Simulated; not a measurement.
## Run report: EuCd2, molecular dynamics (part 1 of 6)

- system: EuCd2 (disordered cell, 18 atoms in the cell)
- method: DFT PBE, scalar-relativistic, plane waves, PAW, spin-polarised

The structure derives from a Materials Project entry. It belongs to a series of runs on one base structure; here: quench, thermostat set-point from 2400 to 300 K. Figures and captions count atoms from 1; the log counts them from 0 in places.

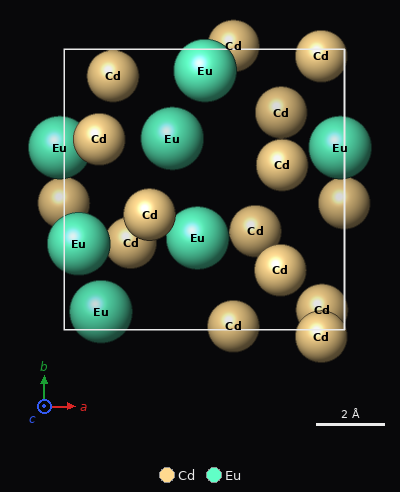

Figure 1. The structure as given in the input (spheres-only view of the cell of the calculation, along the c axis). An atom can appear more than once, as a periodic image.

**Input file**
```yaml
crystal:
  lattice:
    - [8.3121865959, 0.0, 0.0]
    - [0.0, 8.3121865959, 0.0]
    - [0.0, 0.0, 8.3121865959]
  atoms:
    - { symbol: Cd, position: [0.9198205454, 0.0700512493, 0.3778164124] }
    - { symbol: Cd, position: [0.603910467, 0.0118346263, 0.4135210502] }
    - { symbol: Cd, position: [0.1252340488, 0.6790009573, 0.8273574705] }
    - { symbol: Cd, position: [0.2371746463, 0.3104320007, 0.3353752372] }
    - { symbol: Cd, position: [0.777511551, 0.5869393401, 0.7347159438] }
    - { symbol: Cd, position: [0.9173004478, 0.9751732015, 0.7432742224] }
    - { symbol: Cd, position: [0.1742108248, 0.9044175108, 0.5830521338] }
    - { symbol: Cd, position: [0.9990186938, 0.4512206958, 0.1027942424] }
    - { symbol: Cd, position: [0.7713462515, 0.2119403133, 0.9245832254] }
    - { symbol: Cd, position: [0.7741761869, 0.7745569576, 0.1069232237] }
    - { symbol: Cd, position: [0.3044640691, 0.4106175888, 0.9508299556] }
    - { symbol: Cd, position: [0.6824646582, 0.3511830244, 0.2891310239] }
    - { symbol: Eu, position: [0.5029445221, 0.9240553171, 0.9139086783], spin: 7.55 }
    - { symbol: Eu, position: [0.1314580746, 0.0641854644, 0.0918812013], spin: 7.55 }
    - { symbol: Eu, position: [0.3858235729, 0.6818616111, 0.3216705929], spin: 7.55 }
    - { symbol: Eu, position: [0.9845621652, 0.6496393195, 0.3833604419], spin: 7.55 }
    - { symbol: Eu, position: [0.4760976569, 0.3269129605, 0.6372582147], spin: 7.55 }
    - { symbol: Eu, position: [0.0519263408, 0.3059767545, 0.6411898402], spin: 7.55 }
basis:
  ecutwfc: 420
kpoints:
  mp_grid: { grid: [1, 1, 1] }
hamiltonian:
  xc: pbe
scf:
  occupations: { method: gaussian, width: 0.1 }
  lower_state_search: "off"
  convergence: { dr2_threshold: 1.0e-06 }
output:
  forces: true
  stress: true
  eigenvalues: true
  populations: true
magnetization:
  spin_polarized: true
md:
  timestep: 3.0
  n_steps: 130
  ensemble: nvt_langevin
  friction: 0.04
  temperature: 2400
  initial_velocities: maxwell_boltzmann
  seed: 931357
  temperature_schedule: [{ n_steps: 130, end_temperature: 300 }]
```

Command:
```bash
dft run input.yaml --threads 8 --pin off --max-ram 14336MiB --backend cpu --events-out ev --progress --plain --runs-dir out
```

**Log**
```
Warning: md: disabling space-group detection — thermal motion breaks the input geometry's symmetry, so no spatial operation reduces the k-mesh or symmetrises the density; time reversal is kept, so that k and −k are solved as one point where they differ and the mesh holds both, and exact exchange and, on two spinor components, a DFT+U term hold to it where the run has them: on two components no moment then forms, and a state that bears one, which a typed moment (crystal.atoms[].spin; refused beside efield: under a hybrid functional) reaches, can lie lower, under hf by electronvolts; crystal.symmetry.detect: false (a key that needs symmetry detection or time reversal refuses this as the deck is read) with time_reversal: false beside it drops time reversal too
Warning: scf.convergence.dr2_threshold = 1e-6 eV is looser than this run's default, which is 1e-7 eV or tighter. The error in the forces grows as the threshold's square root, so leave the key out unless less accurate forces are enough
Warning: output.stress: scf.convergence.dr2_threshold = 1e-6 eV is looser than the 1.8e-9 eV advised for a printed stress (1e-10 eV for each atom of the cell: 18). What an SCF threshold leaves in a stress goes as its square root, and in the free energy as the threshold itself, and one threshold admits the most on a small cell: of the crystals measured, under no hybrid functional and no lock of the moments, on runs that ended without the residual-converged pass, on stresses that held no estimate of that error, the worst erred by over 100 MPa in a component at 1e-7 eV an atom and by under 5 at 1e-10. Set scf.convergence.dr2_threshold to 1.8e-9 eV or tighter. The threshold is an SCF's pass mark: one that does not reach it within its budget of iterations ends unconverged, or closes short of it on a stop that the run arms, and scf.convergence.dr2_threshold's page says what that costs each kind of run
Eu: projections on atomic orbitals take those of the free atom [Kr 4d10] 4f7 5s2 5p6 5d0 6s2, of charge +0.00 (hamiltonian.pseudopotentials.projection_atoms); the dataset's partial waves leave at most 1.0e-3 of an orbital's norm unspanned inside its sphere
Engine: dft, aarch64-unknown-linux-gnu
Pseudopotentials: kind: paw
Pseudopotential: Cd, paw, valence charge 20, recommended cutoff 420 eV (normal), Cd.paw
Pseudopotential: Eu, paw, valence charge 17, recommended cutoff 420 eV (normal), Eu.paw
Functional definition: PBE
  parameter kappa = 0.804
  parameter beta = 0.06672455060314922
  exchange = pbe_x(kappa = kappa, mu = beta*pi^2/3)
  correlation = pbe_c(beta = beta)
Crystal: 18 atoms, lattice volume = 574.309 Å³
Basis set: ecut = 420 eV, 11075 PW (Γ), exchange–correlation on 120×120×120 points (8 copies of the dense FFT grid, shifted against one another)
Bands: 233, of which v1, the nominal top of the filled ones, is band 171 counted from 1 (170 counted from 0)
Symmetry: 1 space group operations
k-points: 1
Non-local potential: Cd, projectors of the file, l = 0: 3, l = 1: 2, l = 2: 2, l = 3: 1
Non-local potential: Eu, projectors of the file, l = 0: 3, l = 1: 2, l = 2: 2, l = 3: 3
PAW form: soft (Blöchl's): semilocal exchange-correlation on the pseudo side does not see the compensation charge
PAW one-centre angular grid: Cd, 590 points (default); XC on 64 Gauss nodes
PAW one-centre angular grid: Eu, 590 points (default); XC on 64 Gauss nodes
Initial density: superposition of atomic densities (chi_scale 0.1, normalization cell)
Starting moments: Σ|m| = 45.3 μB on 6 of 18 sites
Initial wavefunctions: pseudopotential atomic-orbital guess
Functional: x = pbe(κ = 0.804, μ = 0.2195149727645171), c = pbe(β = 0.06672455060314922)
SCF iter   1: F=—  HF=-151647.849150 eV  |F-HF|=—  |Δ(HF+E_count)|=         —  Δρ=2.02e-1 (↑2.02e-1 ↓1.45e-1)  dr2=4.50e1  dr2_m=1.57e2  M=47.248 μB ∫|m|=47.956 μB  β_m=1.00  ethr=3.10e-3  ⟨swp⟩=6.0  Hψ=1576  notcnv=0  defer=1
preconditioner: auto → Kerker (q_TF=auto, 2.502 Å⁻¹)  [metal: Δε(μ)=0.040 eV  Ē_g=9.806 eV  σ=0.100 eV  W_gap=0.22  n_scr=146 (ndim 8)  ℏωp=23.7 eV  f_vac=0.031  D(μ)=15.50/eV (n_scr^D=92)]
spin=Collinear: Kerker preconditioning applied to the charge; magnetization (m = ρ↑ − ρ↓) channel mixes plain (no charge-response kernel on spin).
SCF iter   2: F=—  HF=-151612.220915 eV  |F-HF|=—  |Δ(HF+E_count)|=    3.56e1  Δρ=3.92e-2 (↑3.92e-2 ↓1.95e-2)  dr2=1.18e1  dr2_m=3.84e0  M=45.196 μB ∫|m|=45.996 μB  β_m=1.00  ethr=3.10e-3  ⟨swp⟩=3.0  Hψ=1015  notcnv=0  defer=56
SCF iter   3: F=—  HF=-151623.297281 eV  |F-HF|=—  |Δ(HF+E_count)|=    1.11e1  Δρ=7.37e-3 (↑7.37e-3 ↓5.68e-3)  dr2=2.86e0  dr2_m=3.46e-2  M=44.079 μB ∫|m|=44.859 μB  β_m=0.30  ethr=3.10e-3  ⟨swp⟩=3.0  Hψ=864  notcnv=0  defer=68
SCF iter   4: F=—  HF=-151638.790419 eV  |F-HF|=—  |Δ(HF+E_count)|=    1.55e1  Δρ=4.36e-3 (↑4.17e-3 ↓4.36e-3)  dr2=4.43e-1  dr2_m=4.80e-2  M=44.004 μB ∫|m|=44.626 μB  β_m=0.30  ethr=8.36e-4  ⟨swp⟩=5.0  Hψ=858  notcnv=0  defer=70
SCF iter   5: F=—  HF=-151647.106932 eV  |F-HF|=—  |Δ(HF+E_count)|=    8.32e0  Δρ=7.23e-3 (↑7.23e-3 ↓4.14e-3)  dr2=1.80e-1  dr2_m=1.38e-1  M=43.986 μB ∫|m|=44.475 μB  β_m=0.30  ethr=1.30e-4  ⟨swp⟩=4.5  Hψ=806  notcnv=0  defer=68
SCF iter   6: F=—  HF=-151650.970088 eV  |F-HF|=—  |Δ(HF+E_count)|=    3.86e0  Δρ=4.11e-3 (↑2.68e-3 ↓4.11e-3)  dr2=8.56e-2  dr2_m=4.91e-2  M=43.997 μB ∫|m|=44.518 μB  β_m=1.00  ethr=5.25e-5  ⟨swp⟩=6.5  Hψ=1090  notcnv=0  defer=65
SCF iter   7: F=—  HF=-151653.097627 eV  |F-HF|=—  |Δ(HF+E_count)|=    2.13e0  Δρ=1.60e-3 (↑1.60e-3 ↓1.51e-3)  dr2=3.39e-2  dr2_m=8.85e-3  M=43.993 μB ∫|m|=44.452 μB  β_m=0.30  ethr=2.50e-5  ⟨swp⟩=4.5  Hψ=759  notcnv=0  defer=67
SCF iter   8: F=—  HF=-151653.887741 eV  |F-HF|=—  |Δ(HF+E_count)|=   7.90e-1  Δρ=3.05e-3 (↑3.05e-3 ↓1.42e-3)  dr2=4.68e-2  dr2_m=2.24e-2  M=43.990 μB ∫|m|=44.423 μB  β_m=0.30  ethr=9.92e-6  ⟨swp⟩=3.5  Hψ=775  notcnv=0  defer=66
Mixer restart at iter 8: flushing history
spin-set hold released at iteration 8 (site moments contracting): the magnetisation degrees of freedom join the quasi-Newton model from the next iteration; the mixer history was flushed
SCF iter   9: F=—  HF=-151654.234692 eV  |F-HF|=—  |Δ(HF+E_count)|=   3.47e-1  Δρ=1.69e-3 (↑1.69e-3 ↓1.30e-3)  dr2=2.88e-2  dr2_m=6.99e-3  M=43.996 μB ∫|m|=44.456 μB  β_m=0.65  ethr=9.92e-6  ⟨swp⟩=5.0  Hψ=740  notcnv=0  defer=67
preconditioner: auto → Resta (q_TF=auto, 2.502 Å⁻¹)  ε∞=5.4  [insulator: Δε(μ)=0.118 eV  Ē_g=11.269 eV  σ=0.100 eV  W_gap=0.60  n_scr=146 (ndim 8)  ℏωp=23.7 eV  f_vac=0.031  D(μ)=8.43/eV (n_scr^D=32)  ε∞_Penn≈5.4]
spin=Collinear: Resta preconditioning applied to the charge; magnetization (m = ρ↑ − ρ↓) channel mixes plain (no charge-response kernel on spin).
SCF iter  10: F=—  HF=-151654.765670 eV  |F-HF|=—  |Δ(HF+E_count)|=   5.31e-1  Δρ=4.17e-2 (↑4.17e-2 ↓1.10e-3)  dr2=1.19e1  dr2_m=2.31e0  M=43.400 μB ∫|m|=43.738 μB  β_m=0.29  ethr=8.43e-6  ⟨swp⟩=4.5  Hψ=844  notcnv=0  defer=69  recentre
SCF iter  11: F=—  HF=-151654.612813 eV  |F-HF|=—  |Δ(HF+E_count)|=   1.53e-1  Δρ=1.08e-2 (↑1.08e-2 ↓7.88e-4)  dr2=8.27e-1  dr2_m=1.57e-1  M=43.988 μB ∫|m|=44.401 μB  β_m=0.25  ethr=8.43e-6  ⟨swp⟩=4.0  Hψ=1093  notcnv=0  defer=70
SCF iter  12: F=—  HF=-151654.594180 eV  |F-HF|=—  |Δ(HF+E_count)|=   1.86e-2  Δρ=3.84e-3 (↑3.84e-3 ↓6.48e-4)  dr2=1.13e-1  dr2_m=1.76e-2  M=43.999 μB ∫|m|=44.478 μB  β_m=0.24  ethr=8.43e-6  ⟨swp⟩=3.5  Hψ=1007  notcnv=0  defer=66
SCF iter  13: F=—  HF=-151654.589459 eV  |F-HF|=—  |Δ(HF+E_count)|=   4.72e-3  Δρ=3.08e-3 (↑3.08e-3 ↓5.53e-4)  dr2=7.11e-2  dr2_m=1.21e-2  M=43.998 μB ∫|m|=44.465 μB  β_m=0.34  ethr=8.43e-6  ⟨swp⟩=3.5  Hψ=559  notcnv=0  defer=66
SCF iter  14: F=—  HF=-151654.583623 eV  |F-HF|=—  |Δ(HF+E_count)|=   5.84e-3  Δρ=1.80e-3 (↑1.80e-3 ↓3.28e-4)  dr2=2.48e-2  dr2_m=4.53e-3  M=43.998 μB ∫|m|=44.451 μB  β_m=0.50  ethr=8.43e-6  ⟨swp⟩=3.5  Hψ=541  notcnv=0  defer=65
SCF iter  15: F=—  HF=-151654.583898 eV  |F-HF|=—  |Δ(HF+E_count)|=   2.75e-4  Δρ=1.85e-3 (↑1.85e-3 ↓2.26e-4)  dr2=2.56e-2  dr2_m=4.30e-3  M=43.998 μB ∫|m|=44.459 μB  β_m=0.36  ethr=7.26e-6  ⟨swp⟩=4.0  Hψ=490  notcnv=0  defer=65
SCF iter  16: F=—  HF=-151654.582177 eV  |F-HF|=—  |Δ(HF+E_count)|=   1.72e-3  Δρ=3.91e-4 (↑3.91e-4 ↓8.38e-5)  dr2=1.25e-3  dr2_m=1.76e-4  M=43.998 μB ∫|m|=44.454 μB  β_m=0.49  ethr=7.26e-6  ⟨swp⟩=3.0  Hψ=534  notcnv=0  defer=65
SCF iter  17: F=—  HF=-151654.582193 eV  |F-HF|=—  |Δ(HF+E_count)|=   1.57e-5  Δρ=5.19e-4 (↑5.19e-4 ↓4.22e-5)  dr2=1.82e-3  dr2_m=3.43e-4  M=43.998 μB ∫|m|=44.448 μB  β_m=0.49  ethr=3.66e-7  ⟨swp⟩=2.0  Hψ=645  notcnv=0  defer=65
SCF iter  18: F=—  HF=-151654.582023 eV  |F-HF|=—  |Δ(HF+E_count)|=   1.70e-4  Δρ=1.16e-4 (↑1.16e-4 ↓3.11e-5)  dr2=1.14e-4  dr2_m=1.97e-5  M=43.998 μB ∫|m|=44.452 μB  β_m=0.57  ethr=3.66e-7  ⟨swp⟩=2.0  Hψ=685  notcnv=0  defer=65
SCF iter  19: F=—  HF=-151654.583120 eV  |F-HF|=—  |Δ(HF+E_count)|=   1.10e-3  Δρ=1.64e-4 (↑1.64e-4 ↓2.08e-5)  dr2=1.85e-4  dr2_m=3.56e-5  M=43.998 μB ∫|m|=44.450 μB  β_m=0.57  ethr=3.34e-8  ⟨swp⟩=2.0  Hψ=777  notcnv=0  defer=65
SCF iter  20: F=—  HF=-151654.583117 eV  |F-HF|=—  |Δ(HF+E_count)|=   3.20e-6  Δρ=9.64e-5 (↑9.64e-5 ↓1.20e-5)  dr2=6.99e-5  dr2_m=1.22e-5  M=43.998 μB ∫|m|=44.451 μB  β_m=0.44  ethr=3.34e-8  ⟨swp⟩=2.0  Hψ=528  notcnv=0  defer=65
SCF iter  21: F=—  HF=-151654.583116 eV  |F-HF|=—  |Δ(HF+E_count)|=   6.77e-7  Δρ=6.10e-5 (↑6.10e-5 ↓1.00e-5)  dr2=3.10e-5  dr2_m=5.01e-6  M=43.998 μB ∫|m|=44.451 μB  β_m=0.34  ethr=2.04e-8  ⟨swp⟩=1.5  Hψ=445  notcnv=0  defer=65
SCF iter  22: F=—  HF=-151654.583115 eV  |F-HF|=—  |Δ(HF+E_count)|=   6.74e-7  Δρ=2.31e-5 (↑2.31e-5 ↓6.64e-6)  dr2=4.36e-6  dr2_m=8.75e-7  M=43.998 μB ∫|m|=44.450 μB  β_m=0.33  ethr=9.05e-9  ⟨swp⟩=2.0  Hψ=453  notcnv=0  defer=65
SCF iter  23: F=—  HF=-151654.583116 eV  |F-HF|=—  |Δ(HF+E_count)|=   1.27e-7  Δρ=2.06e-5 (↑2.06e-5 ↓4.15e-6)  dr2=3.71e-6  dr2_m=5.35e-7  M=43.998 μB ∫|m|=44.451 μB  β_m=0.26  ethr=1.28e-9  ⟨swp⟩=2.0  Hψ=631  notcnv=0  defer=65
SCF iter  24: F=-151654.583115 eV  HF=-151654.583116 eV  |F-HF|=4.70e-7  |Δ(HF+E_count)|=   1.49e-8  Δρ=9.71e-6 (↑9.71e-6 ↓3.36e-6)  dr2=8.91e-7  dr2_m=1.33e-7  M=43.998 μB ∫|m|=44.450 μB  ethr=2.92e-10  ⟨swp⟩=12.0  Hψ=2391  notcnv=0
SCF 1 converged in 24 iterations: F = -151654.583115 eV  dr2 = 8.91e-7
  greatest PAW one-centre occupation: 1.001 electrons in one spin orbital (limit 2), on the Eu atom at site 15 (counted from 0), in its partial waves of l = 0
md step     0: t =     0.00 fs  T =  2266.7 K (target 2400.0 K)  F+E_penalty+E_count = -151654.58311508 eV  E_kin = 5.273808 eV  P_inst = 1.5045 GPa  (24 SCF iters)
Initial density: handed on by an earlier stage of this run
Starting moments: Σ|m| = 45.3 μB on 6 of 18 sites; this step starts from the density that it was given
Initial wavefunctions: those handed on with the density
iter 1 solved again at ethr=6.57e-6 eV; its pass at ethr=3.10e-3 eV (dr2=2.25e-2 eV) is discarded
SCF iter   1: F=—  HF=-151654.426689 eV  |F-HF|=—  |Δ(HF+E_count)|=         —  Δρ=7.94e-3 (↑7.94e-3 ↓6.09e-3)  dr2=2.13e-2  dr2_m=2.58e-1  M=43.998 μB ∫|m|=44.457 μB  β_m=0.30  ethr=6.57e-6  ⟨swp⟩=2.0  Hψ=1794  notcnv=0
preconditioner: auto → Resta (q_TF=auto, 2.502 Å⁻¹)  ε∞=5.4  [insulator: Δε(μ)=0.108 eV  Ē_g=11.250 eV  σ=0.100 eV  W_gap=0.56  n_scr=146 (ndim 8)  ℏωp=23.7 eV  f_vac=0.034  D(μ)=8.81/eV (n_scr^D=32)  ε∞_Penn≈5.4]
spin=Collinear: Resta preconditioning applied to the charge; magnetization (m = ρ↑ − ρ↓) channel mixes plain (no charge-response kernel on spin).
SCF iter   2: F=—  HF=-151654.490321 eV  |F-HF|=—  |Δ(HF+E_count)|=   6.36e-2  Δρ=5.57e-3 (↑5.57e-3 ↓4.44e-3)  dr2=7.21e-3  dr2_m=1.31e-1  M=43.998 μB ∫|m|=44.458 μB  β_m=0.64  ethr=6.24e-6  ⟨swp⟩=2.0  Hψ=595  notcnv=0
SCF iter   3: F=—  HF=-151654.632540 eV  |F-HF|=—  |Δ(HF+E_count)|=   1.42e-1  Δρ=2.25e-2 (↑2.25e-2 ↓6.50e-4)  dr2=3.76e0  dr2_m=6.64e-1  M=43.943 μB ∫|m|=44.330 μB  β_m=0.36  ethr=2.11e-6  ⟨swp⟩=3.0  Hψ=1150  notcnv=0  recentre
SCF iter   4: F=—  HF=-151654.566093 eV  |F-HF|=—  |Δ(HF+E_count)|=   6.64e-2  Δρ=2.16e-3 (↑2.16e-3 ↓4.63e-4)  dr2=3.51e-2  dr2_m=6.57e-3  M=43.998 μB ∫|m|=44.461 μB  β_m=0.29  ethr=2.11e-6  ⟨swp⟩=2.5  Hψ=843  notcnv=0
SCF iter   5: F=—  HF=-151654.564291 eV  |F-HF|=—  |Δ(HF+E_count)|=   1.80e-3  Δρ=1.24e-3 (↑1.24e-3 ↓3.27e-4)  dr2=1.27e-2  dr2_m=2.17e-3  M=43.998 μB ∫|m|=44.462 μB  β_m=0.31  ethr=2.11e-6  ⟨swp⟩=2.0  Hψ=732  notcnv=0
SCF iter   6: F=—  HF=-151654.563938 eV  |F-HF|=—  |Δ(HF+E_count)|=   3.53e-4  Δρ=1.05e-3 (↑1.05e-3 ↓1.12e-4)  dr2=8.01e-3  dr2_m=1.48e-3  M=43.997 μB ∫|m|=44.455 μB  β_m=0.23  ethr=2.11e-6  ⟨swp⟩=2.0  Hψ=480  notcnv=0
SCF iter   7: F=—  HF=-151654.563508 eV  |F-HF|=—  |Δ(HF+E_count)|=   4.31e-4  Δρ=4.86e-4 (↑4.86e-4 ↓5.57e-5)  dr2=1.82e-3  dr2_m=3.17e-4  M=43.998 μB ∫|m|=44.458 μB  β_m=0.25  ethr=2.11e-6  ⟨swp⟩=1.5  Hψ=468  notcnv=0
SCF iter   8: F=—  HF=-151654.563387 eV  |F-HF|=—  |Δ(HF+E_count)|=   1.20e-4  Δρ=3.23e-4 (↑3.23e-4 ↓3.68e-5)  dr2=7.88e-4  dr2_m=1.40e-4  M=43.998 μB ∫|m|=44.457 μB  β_m=0.31  ethr=5.34e-7  ⟨swp⟩=1.0  Hψ=435  notcnv=0
SCF iter   9: F=—  HF=-151654.564517 eV  |F-HF|=—  |Δ(HF+E_count)|=   1.13e-3  Δρ=2.50e-4 (↑2.50e-4 ↓2.42e-5)  dr2=4.72e-4  dr2_m=8.23e-5  M=43.997 μB ∫|m|=44.457 μB  β_m=0.27  ethr=2.30e-7  ⟨swp⟩=1.5  Hψ=440  notcnv=0
SCF iter  10: F=—  HF=-151654.564487 eV  |F-HF|=—  |Δ(HF+E_count)|=   3.02e-5  Δρ=3.33e-5 (↑3.33e-5 ↓1.24e-5)  dr2=1.25e-5  dr2_m=1.50e-6  M=43.997 μB ∫|m|=44.456 μB  β_m=0.24  ethr=1.38e-7  ⟨swp⟩=2.0  Hψ=482  notcnv=0
SCF iter  11: F=—  HF=-151654.564487 eV  |F-HF|=—  |Δ(HF+E_count)|=   1.65e-7  Δρ=1.56e-5 (↑1.56e-5 ↓1.06e-5)  dr2=4.04e-6  dr2_m=3.58e-7  M=43.997 μB ∫|m|=44.456 μB  β_m=0.39  ethr=3.67e-9  ⟨swp⟩=2.0  Hψ=575  notcnv=0
SCF iter  12: F=—  HF=-151654.564488 eV  |F-HF|=—  |Δ(HF+E_count)|=   8.14e-7  Δρ=1.73e-5 (↑1.73e-5 ↓8.01e-6)  dr2=3.07e-6  dr2_m=4.63e-7  M=43.997 μB ∫|m|=44.456 μB  β_m=0.40  ethr=1.18e-9  ⟨swp⟩=2.0  Hψ=588  notcnv=0
SCF iter  13: F=—  HF=-151654.564488 eV  |F-HF|=—  |Δ(HF+E_count)|=   5.72e-7  Δρ=1.24e-5 (↑1.24e-5 ↓5.10e-6)  dr2=1.13e-6  dr2_m=2.51e-7  M=43.997 μB ∫|m|=44.456 μB  β_m=0.36  ethr=8.98e-10  ⟨swp⟩=2.0  Hψ=676  notcnv=0
SCF iter  14: F=-151654.564488 eV  HF=-151654.564488 eV  |F-HF|=2.63e-7  |Δ(HF+E_count)|=   9.36e-8  Δρ=6.94e-6 (↑6.94e-6 ↓3.49e-6)  dr2=4.99e-7  dr2_m=8.10e-8  M=43.997 μB ∫|m|=44.456 μB  ethr=2.92e-10  ⟨swp⟩=6.5  Hψ=1596  notcnv=0
SCF 2 converged in 14 iterations: F = -151654.564488 eV  dr2 = 4.99e-7
[... from here on the iterations of each SCF are left out, up to the last one ...]
md step     1: t =     3.00 fs  T =  2023.0 K (target 2391.9 K)  F+E_penalty+E_count = -151654.56448816 eV  E_kin = 4.706792 eV  P_inst = 1.4068 GPa  (14 SCF iters)
[... from here on the SCF iterations and repeated set-up lines of each step are left out, up to the last step ...]
SCF 3 converged in 15 iterations: F = -151654.531183 eV  dr2 = 3.70e-7
md step     2: t =     6.00 fs  T =  2574.8 K (target 2375.8 K)  F+E_penalty+E_count = -151654.53118302 eV  E_kin = 5.990824 eV  P_inst = 1.6535 GPa  (15 SCF iters)
SCF 4 converged in 14 iterations: F = -151654.471277 eV  dr2 = 7.37e-7
md step     3: t =     9.00 fs  T =  2635.4 K (target 2359.6 K)  F+E_penalty+E_count = -151654.47127702 eV  E_kin = 6.131669 eV  P_inst = 1.7093 GPa  (14 SCF iters)
SCF 5 converged in 13 iterations: F = -151654.409105 eV  dr2 = 5.45e-7
md step     4: t =    12.00 fs  T =  3015.6 K (target 2343.5 K)  F+E_penalty+E_count = -151654.40910507 eV  E_kin = 7.016275 eV  P_inst = 1.9016 GPa  (13 SCF iters)
SCF 6 converged in 13 iterations: F = -151654.352966 eV  dr2 = 9.22e-7
md step     5: t =    15.00 fs  T =  2428.0 K (target 2327.3 K)  F+E_penalty+E_count = -151654.35296603 eV  E_kin = 5.649282 eV  P_inst = 1.6582 GPa  (13 SCF iters)
SCF 7 converged in 15 iterations: F = -151654.288453 eV  dr2 = 1.93e-7
```

The PBE dynamics run behind this (18 atoms in its input) took 9.6 min of wall time on 8 threads of Arm Neoverse V2, with a peak memory of 1.2 GiB. The host was shared with other jobs. The program was a development build.
